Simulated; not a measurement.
# λ, α²F and ρ(T) of SnSb (R-3m)

Aim: how strongly do electrons couple to phonons in SnSb (R-3m), and what resistivity does that give?

Method: DFT PBEsol, scalar-relativistic, plane waves, PAW; PAW set soft_1.

**What experiment says.**

“Supercondutivity in SnSb with natural superlattice structure” (2018, arxiv:1808.08500) reports for SnSb, by specific heat at 500 Oe, fit below 3 K (polycrystalline ingot, annealed and quenched): Sommerfeld coefficient γ (normal-state electronic specific heat coefficient, per formula unit) 2.29 mJ/(mol K²).

Most raw output is cut from this account.

In doubt: the program doubts the meshes or the phonons of the coupling sums (steps 4, 5, 6, 7), which bears on λ, Tc and transport values.

## Step 1: Set-up

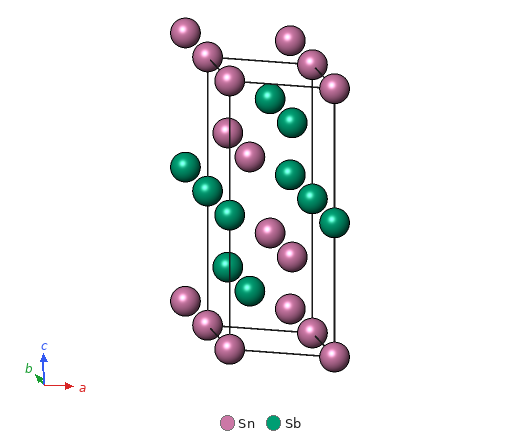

Start, viewed slightly off an axis; tin pink, antimony teal. 1×2×1 cells are drawn. This picture shows the conventional cell, with its axes. Some periodic images of atoms are drawn too.

## Step 2: Relaxation

Lattice constant and positions set the bands and the force constants, so the cell is relaxed first.

Input file input.yaml:

```yaml
crystal:
  lattice:
    - [2.1534146819, 1.2432745463, 3.5737473948]
    - [-2.1534146819, 1.2432745463, 3.5737473948]
    - [0.0, -2.4865490925, 3.5737473948]
  atoms:
    - { symbol: Sn, position: [0.0, 0.0, 0.0] }
    - { symbol: Sb, position: [0.5, 0.5, 0.5] }
kpoints:
  mp_grid: { grid: [9, 9, 9] }
hamiltonian:
  xc: pbesol
  pseudopotentials: { kind: paw, paw: { folder: soft_1 }, xc_functional: pbe }
scf:
  occupations: { method: gaussian, width: 0.1 }
output:
  forces: true
  stress: true
  eigenvalues: true
relax:
  adjacent_minimum: "off"
  f_tol: 0.005
  max_steps: 80
  cell: { stress_tol: 0.05 }
```

On the command line:

```console
$ dft run input.yaml --threads 16 --pin off --max-ram 92160MiB --backend cuda --events-out ev --progress --plain --runs-dir out --max-vram 78GiB
```

Elapsed: 4.5 s, on 1 × NVIDIA GB200 with 16 threads of Arm Neoverse V2, shared host; peak memory 1 GiB; 13 s of CPU time.

The steps of the relaxation:

```
step  energy less that of the first step (eV)  largest force component (eV/Å)  pressure (GPa)  volume (Å³)
   1                                   0.0000                          0.0000           -0.99        57.41
   2                                  -0.0024                          0.0000            0.60        55.81
   3                                  -0.0035                          0.0000           -0.01        56.40
   4                                  -0.0035                          0.0000           -0.01        56.40
   5                                  -0.0036                          0.0000            0.00        56.39
   6                                  -0.0036                          0.0000            0.00        56.39
  7*                                  -0.0035                          0.0000            0.00        56.39
```

Relaxation steps marked * repeat the geometry before them on a plane-wave basis chosen anew for their cell, so energy and pressure can jump there.

Forces are held to the 12 operations that the run works with; a distortion that breaks them can't arise in this run.

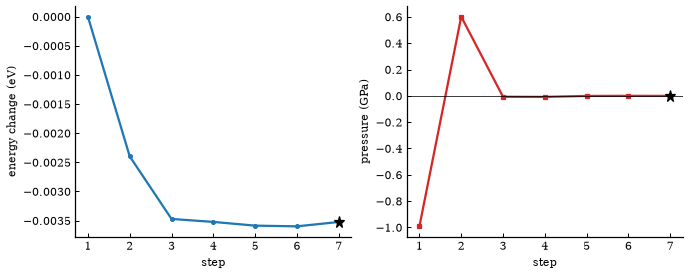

Energy and pressure along the relaxation. Stars mark steps on a basis chosen anew.

```
     cell as run  before  after  change
           a (Å)   4.354  4.305  -1.1 %
           b (Å)   4.354  4.305  -1.1 %
           c (Å)   4.354  4.305  -1.1 %
           α (°)   59.29  59.98  +1.2 %
           β (°)   59.29  59.98  +1.2 %
           γ (°)   59.29  59.98  +1.2 %
volume (Å³/atom)   28.70  28.20  -1.8 %
```

Final coordinates:

```xyz
2
Lattice="2.1519 1.2424 3.5156 -2.1519 1.2424 3.5156 0.0000 -2.4848 3.5156" Properties=species:S:1:pos:R:3 pbc="T T T"
Sn    0.0000    0.0000    0.0000
Sb    0.0000    0.0000    5.2733
```

This step gave:

| Item | Value |
| --- | --- |
| pressure | -2.43e-4 GPa |
| volume per atom | 28.20 Å³/atom |
| metallic on mesh | yes |
| gap on the k-mesh | 0 eV |

The largest force is now zero by symmetry and the largest stress component 0.0029 GPa.

## Step 3: Tight relaxation

No force is left; the cell is relaxed once more with another smearing and tight thresholds.

input.yaml, the sections that differ from step 2:

```yaml
crystal:
  lattice:
    - [2.1518636939, 1.2423790829, 3.5155588882]
    - [-2.1518636939, 1.2423790829, 3.5155588882]
    - [0.0, -2.4847581658, 3.5155588882]
  atoms:
    - { symbol: Sn, position: [0.0, 0.0, 0.0] }
    - { symbol: Sb, position: [0.5, 0.5, 0.5] }
scf:
  occupations: { method: methfessel_paxton, width: 0.2 }
relax:
  adjacent_minimum: "off"
  f_tol: 0.001
  max_steps: 60
  cell: { stress_tol: 0.01 }
# kpoints, hamiltonian, output: as in step 2
```

Wall time 2.5 s (1 × NVIDIA GB200 with 16 threads); peak memory 1 GiB; 6.3 s of CPU time.

Little changed from the start: no atom moved by 0.005 Å and no cell edge by 0.1 %.

This step gave:

- pressure: 0.008290 GPa
- volume per atom: 28.19 Å³/atom

The largest force is now zero by symmetry and the largest stress component 0.0098 GPa, small enough for phonons.

## Step 4: Coupling and resistivity: q 3×3×3, k 6×6×6, scattering 12×12×12

Phonons, couplings and the Boltzmann equation in one run.

Input file input.yaml:

```yaml
crystal:
  lattice:
    - [2.1516887716, 1.2422780915, 3.514813429]
    - [-2.1516887716, 1.2422780915, 3.514813429]
    - [0.0, -2.484556183, 3.514813429]
  atoms:
    - { symbol: Sn, position: [0.0, 0.0, 0.0] }
    - { symbol: Sb, position: [0.5, 0.5, 0.5] }
kpoints:
  mp_grid: { grid: [6, 6, 6] }
hamiltonian:
  xc: pbesol
  pseudopotentials: { kind: paw, paw: { folder: soft_1 }, xc_functional: pbe }
scf:
  occupations: { method: methfessel_paxton, width: 0.2 }
output:
  eigenvalues: true
phonons:
  method: dfpt
  qmesh: [3, 3, 3]
  temperatures: { t_max: 1000, t_step: 50 }
  qpath:
    path:
      - [[0.0, 0.0, 0.0], [0.5, 0.5, 0.5]]
      - [[0.5, 0.0, 0.0], [0.0, 0.0, 0.0]]
    npoints: 6
  electrical_resistivity:
    mesh: [12, 12, 12]
    temperatures: [20.0, 50.0, 80.0, 100.0, 150.0, 200.0, 273.0, 300.0, 400.0, 500.0, 600.0, 800.0]
  superconductivity: { mesh: [12, 12, 12] }
```

Elapsed: 31 s, on 1 × NVIDIA GB200 with 16 threads; peak memory 2.9 GiB; 4.4 min of CPU time.

This step gave:

| Property | Result |
| --- | --- |
| zero-point energy | 0.03293 eV/cell |
| share of imaginary modes in the plain interpolation between solved wavevectors | 0.0049 |
| highest frequency, solved or plainly interpolated | 127.9 cm⁻¹ |
| resistivity at 300 K | 11.02 μΩ cm, mean of the axes |
| coupling constant λ | 0.6791 |
| density of states at the Fermi level | 0.5199 states/eV a spin and cell |
| log mean phonon energy ħω_log | 10.22 meV |
| transport coupling constant λ_tr | 0.7111, 0.7111, 0.711 (xx, yy, zz) |
| Drude plasma energy | 8.567, 8.567, 8.58 eV (xx, yy, zz) |
| resistivity times mean free path | 9.288, 9.288, 9.228 × 10⁻¹⁶ Ω m² (xx, yy, zz) |
| second-moment phonon energy ħω₂ | 11.55 meV |
| coupling λ by branch | 0.0848, 0.098, 0.101, 0.165, 0.133, 0.0972 (branches by rank of frequency) |

The Eliashberg function α²F has structure finer than the step of the table below, so its rows give means over 1 meV, whole bins alone (the curve runs from 0.062 to 15.9 meV). Peaks (meV: height): α²F 13.5: 1.02, 14.8: 1.46; α²F tr 13.5: 1.18, 14.8: 1.81.

Eliashberg function α²F against phonon energy; means over each step:

```
phonon energy (meV)      α²F   α²F tr
                  1   1.5e-4   7.9e-5
                  2  0.00287  0.00156
                  3   0.0140   0.0100
                  4   0.0536   0.0420
                  5    0.100   0.0847
                  6    0.105   0.0898
                  7    0.103   0.0871
                  8    0.100   0.0857
                  9   0.0986   0.0870
                 10    0.196    0.181
                 11    0.348    0.368
                 12    0.471    0.538
                 13    0.639    0.756
                 14    0.784    0.889
                 15    0.710    0.850
```

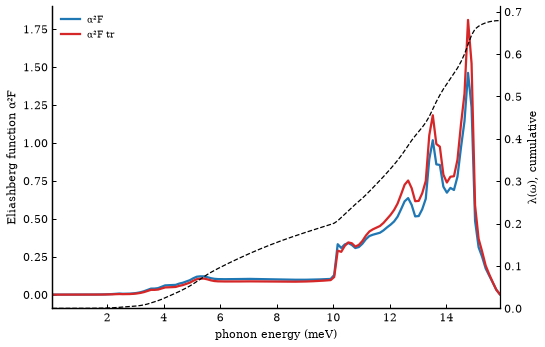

Eliashberg function α²F against phonon energy. The dashed line is the running λ.

The run reports squared frequencies that differ by up to 27 % between the solve mesh and the fine mesh. The program warns of modes at or below zero frequency in the interpolation and leaves them out of its thermodynamic sums. By its own test the run is not converged in the mesh. λ = 0.679 and 11.0 μΩ cm at 300 K. The run's own test puts 50 % between its two finest meshes on the component of the resistivity at 300 K that moves most, so it is not converged.

## Step 5: Coupling and resistivity: q 3×3×3, k 9×9×9, scattering 12×12×12

The next rung changes the k mesh of the density and its response.

Edit input.yaml of step 4 so:

```diff
@@ -9,3 +9,3 @@
 kpoints:
-  mp_grid: { grid: [6, 6, 6] }
+  mp_grid: { grid: [9, 9, 9] }
 hamiltonian:
```

The mesh is denser.

The job ended after 32 s (1 × NVIDIA GB200 with 16 threads; peak memory 2.9 GiB; 4.4 min of CPU time).

Numbers from this step:

- zero-point energy: 0.03135 eV/cell
- share of imaginary modes in the plain interpolation between solved wavevectors: 0.0065
- highest frequency, solved or plainly interpolated: 131 cm⁻¹
- resistivity at 300 K: 11.13 μΩ cm, mean of the axes
- coupling constant λ: 0.6866
- density of states at the Fermi level: 0.5232 states/eV a spin and cell
- log mean phonon energy ħω_log: 10.12 meV
- transport coupling constant λ_tr: 0.7227, 0.7227, 0.7227 (xx, yy, zz)
- Drude plasma energy: 8.586, 8.586, 8.6 eV (xx, yy, zz)
- resistivity times mean free path: 9.249, 9.249, 9.189 × 10⁻¹⁶ Ω m² (xx, yy, zz)
- second-moment phonon energy ħω₂: 11.49 meV
- coupling λ by branch: 0.0884, 0.098, 0.108, 0.163, 0.132, 0.098 (branches by rank of frequency)

Phonon-limited, linearised Boltzmann equation on a 12x12x12 mesh. Table of resistivity by temperature; values in μΩ cm:

```
temperature (K)  along x  along z
             20   0.0660   0.0656
             50    0.981    0.978
             80     2.37     2.37
            100     3.28     3.27
            150     5.38     5.37
            200     7.37     7.34
            273     10.1     10.1
            300     11.1     11.1
            400     14.8     14.7
            500     18.4     18.3
            600     21.9     21.8
            800     28.9     28.8
```

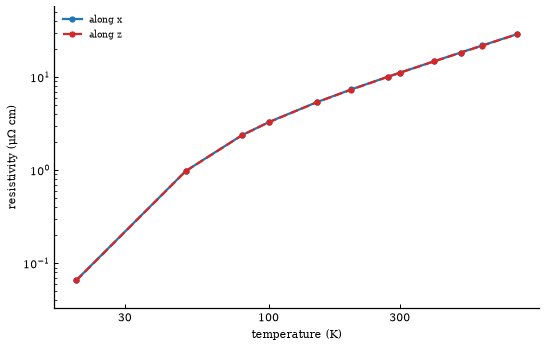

Resistivity against temperature.

The run reports squared frequencies that differ by up to 30 % between the solve mesh and the fine mesh. The program warns of modes at or below zero frequency in the interpolation and leaves them out of its thermodynamic sums. By its own test the run is not converged in the mesh. λ = 0.687 and 11.1 μΩ cm at 300 K, against 0.679 and 11.0 in the run with q 3×3×3, k 6×6×6, scattering 12×12×12 (+1.1 % and +1.0 %).

## Step 6: Coupling and resistivity: q 3×3×3, k 9×9×9, scattering 18×18×18

The next rung changes the scattering mesh, which samples the Fermi surface.

Edit input.yaml of step 5 so:

```diff
@@ -27,4 +27,4 @@
   electrical_resistivity:
-    mesh: [12, 12, 12]
+    mesh: [18, 18, 18]
     temperatures: [20.0, 50.0, 80.0, 100.0, 150.0, 200.0, 273.0, 300.0, 400.0, 500.0, 600.0, 800.0]
-  superconductivity: { mesh: [12, 12, 12] }
+  superconductivity: { mesh: [18, 18, 18] }
```

It took 73 s on 1 × NVIDIA GB200 with 16 threads; peak memory 3.1 GiB; 14 min of CPU time.

Numbers from this step:

```yaml
resistivity_at_300_k: 9.455 μΩ cm, mean of the axes
coupling_constant_lambda: 0.5728
density_of_states_at_the_fermi_level: 0.4359 states/eV a spin and cell
log_mean_phonon_energy_omega_log: 10.23 meV
transport_coupling_constant_lambda_tr: 0.6004, 0.6004, 0.6007 (xx, yy, zz)
drude_plasma_energy: 8.75, 8.75, 8.769 eV (xx, yy, zz)
resistivity_times_mean_free_path: 9.325, 9.325, 9.251 × 10⁻¹⁶ Ω m² (xx, yy, zz)
second_moment_phonon_energy_omega: 11.57 meV
coupling_lambda_by_branch: 0.0733, 0.0826, 0.0855, 0.132, 0.112, 0.0873 (branches by rank of frequency)
```

The run reports squared frequencies that differ by up to 30 % between the solve mesh and the fine mesh. The program warns of modes at or below zero frequency in the interpolation and leaves them out of its thermodynamic sums. By its own test the run is not converged in the mesh. λ = 0.573 and 9.46 μΩ cm at 300 K, against 0.687 and 11.1 in the run with q 3×3×3, k 9×9×9, scattering 12×12×12 (-16.6 % and -15.0 %). The run's own test puts 26 % between its two finest meshes on the component of the resistivity at 300 K that moves most, more than that change. By the run's own test λ moves by 23 % between its two finest scattering meshes.

## Step 7: Coupling and resistivity: q 3×3×3, k 15×15×15, scattering 24×24×24

The next rung changes the k mesh of the density and its response; the scattering mesh, which samples the Fermi surface.

Edit input.yaml of step 6 so:

```diff
@@ -9,3 +9,3 @@
 kpoints:
-  mp_grid: { grid: [9, 9, 9] }
+  mp_grid: { grid: [15, 15, 15] }
 hamiltonian:
@@ -27,4 +27,4 @@
   electrical_resistivity:
-    mesh: [18, 18, 18]
+    mesh: [24, 24, 24]
     temperatures: [20.0, 50.0, 80.0, 100.0, 150.0, 200.0, 273.0, 300.0, 400.0, 500.0, 600.0, 800.0]
-  superconductivity: { mesh: [18, 18, 18] }
+  superconductivity: { mesh: [24, 24, 24] }
```

Elapsed: 3.5 min, on 1 × NVIDIA GB200 with 16 threads; peak memory 7.9 GiB; 46 min of CPU time.

This step gave:

- zero-point energy: 0.03291 eV/cell
- share of imaginary modes in the plain interpolation between solved wavevectors: 0.0035
- highest frequency, solved or plainly interpolated: 130.3 cm⁻¹
- resistivity at 300 K: 9.531 μΩ cm, mean of the axes
- coupling constant λ: 0.6253
- density of states at the Fermi level: 0.4627 states/eV a spin and cell
- log mean phonon energy ħω_log: 10.11 meV
- transport coupling constant λ_tr: 0.6566, 0.6566, 0.6568 (xx, yy, zz)
- Drude plasma energy: 8.886, 8.886, 8.892 eV (xx, yy, zz)
- resistivity times mean free path: 9.029, 9.029, 9.009 × 10⁻¹⁶ Ω m² (xx, yy, zz)
- second-moment phonon energy ħω₂: 11.47 meV
- coupling λ by branch: 0.0799, 0.0883, 0.0956, 0.148, 0.122, 0.0912 (branches by rank of frequency)

Some points of the scattering mesh along the symmetry lines, up to three branches each (those of largest λ), at most 39 rows; the frequencies are those of the scattering step, which can differ from the solved and plainly interpolated ones; single rows converge slowly. Mode couplings:

```
    q1      q2      q3  branch  ħω (meV)     λ_q  half width (meV)
 0.125   0.125   0.125       4     10.08    0.47            0.0695
 0.125   0.125   0.125       5     10.08    0.47            0.0695
 0.125   0.125   0.125       6      10.4   0.441            0.0694
  0.25    0.25    0.25       4     12.03   0.271            0.0571
  0.25    0.25    0.25       5     12.03   0.271            0.0571
  0.25    0.25    0.25       6     13.96   0.144            0.0408
0.3333  0.3333  0.3333       4      13.1   0.127            0.0317
0.3333  0.3333  0.3333       5      13.1   0.127            0.0317
0.3333  0.3333  0.3333       6     15.54  0.0834            0.0293
0.4583  0.4583  0.4583       3     13.16  0.0352           0.00885
0.4583  0.4583  0.4583       5     14.03  0.0487            0.0139
0.4583  0.4583  0.4583       6     15.92  0.0384            0.0142
0.4583       0       0       4     13.17  0.0359           0.00906
0.4583       0       0       5     14.03  0.0493            0.0141
0.4583       0       0       6     15.92  0.0392            0.0145
0.3333       0       0       4      13.1   0.127            0.0316
0.3333       0       0       5      13.1   0.125            0.0311
0.3333       0       0       6     15.54  0.0822            0.0289
  0.25       0       0       4     12.03   0.273            0.0574
  0.25       0       0       5     12.03   0.273            0.0574
  0.25       0       0       6     13.96   0.143            0.0406
 0.125       0       0       4     10.07   0.475            0.0699
 0.125       0       0       5     10.08   0.459            0.0679
 0.125       0       0       6     10.41   0.442            0.0697
```

The program warns of modes at or below zero frequency in the interpolation and leaves them out of its thermodynamic sums. By its own test the run is not converged in the mesh. λ = 0.625 and 9.53 μΩ cm at 300 K, against 0.573 and 9.46 in the run with q 3×3×3, k 9×9×9, scattering 18×18×18 (+9.2 % and +0.8 %). By the run's own test λ moves by 13 % between its two finest scattering meshes.

## Step 8: Coupling and resistivity: q 6×6×6, k 18×18×18, scattering 30×30×30

The next rung changes the q mesh, which sets the reach of the force constants and couplings; the k mesh of the density and its response; the scattering mesh, which samples the Fermi surface.

input.yaml, the sections that differ from step 7:

```yaml
kpoints:
  mp_grid: { grid: [18, 18, 18] }
phonons:
  method: dfpt
  qmesh: [6, 6, 6]
  temperatures: { t_max: 1000, t_step: 50 }
  qpath:
    path:
      - [[0.0, 0.0, 0.0], [0.5, 0.5, 0.5]]
      - [[0.5, 0.0, 0.0], [0.0, 0.0, 0.0]]
    npoints: 6
  electrical_resistivity:
    mesh: [30, 30, 30]
    temperatures: [20.0, 50.0, 80.0, 100.0, 150.0, 200.0, 273.0, 300.0, 400.0, 500.0, 600.0, 800.0]
  superconductivity: { mesh: [30, 30, 30] }
# crystal, hamiltonian, scf, output: as in step 7
```

Run time: 11 min. Hardware: 1 × NVIDIA GB200 with 16 threads; peak memory 19 GiB; 2 h of CPU time.

This step gave:

```yaml
zero_point_energy: 0.03310 eV/cell
share_of_imaginary_modes_in_the_plain_interpolation_between_solved_wavevectors: 0
highest_frequency_solved_or_plainly_interpolated: 130.5 cm⁻¹
debye_temperature_second_moment: 174 K
resistivity_at_300_k: 9.306 μΩ cm, mean of the axes
coupling_constant_lambda: 0.5967
density_of_states_at_the_fermi_level: 0.4489 states/eV a spin and cell
log_mean_phonon_energy_omega_log: 10.16 meV
transport_coupling_constant_lambda_tr: 0.6267, 0.6267, 0.6267 (xx, yy, zz)
drude_plasma_energy: 8.932, 8.932, 8.938 eV (xx, yy, zz)
resistivity_times_mean_free_path: 8.952, 8.952, 8.931 × 10⁻¹⁶ Ω m² (xx, yy, zz)
second_moment_phonon_energy_omega: 11.53 meV
coupling_lambda_by_branch: 0.0772, 0.0842, 0.0879, 0.14, 0.118, 0.0895 (branches by rank of frequency)
```

Solved on the 6×6×6 mesh alone; all other wavevectors are interpolated. The phonon branches at the labelled points (cm⁻¹):

```
    point  branch 1  branch 2  branch 3  branch 4  branch 5  branch 6
        Γ         0         0         0        87        87        87
        T       102       102       103       103       116       128
jump to L       102       102       103       103       116       128
        Γ         0         0         0        87        87        87
```

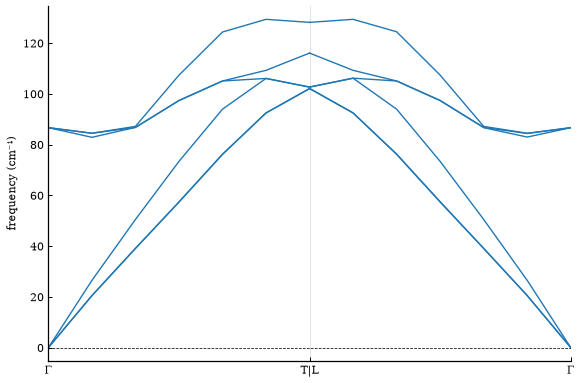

Phonon branches along the path.

By its own test the run is not converged in the mesh. λ = 0.597 and 9.31 μΩ cm at 300 K, against 0.625 and 9.53 in the run with q 3×3×3, k 15×15×15, scattering 24×24×24 (-4.6 % and -2.4 %). The run's own test puts 10 % between its two finest meshes on the component of the resistivity at 300 K that moves most, more than that change.

[end of part 1 of 2]

[Logs are printed without paths, hosts, clocks, repeated set-up lines and the standing remarks that a program may print on its own settings, such as how far it seeks lower states.]

[Hosts, paths, dates, database ids (printed as entryN), source tags and the programs' standing remarks are cut or masked in the printed files.]
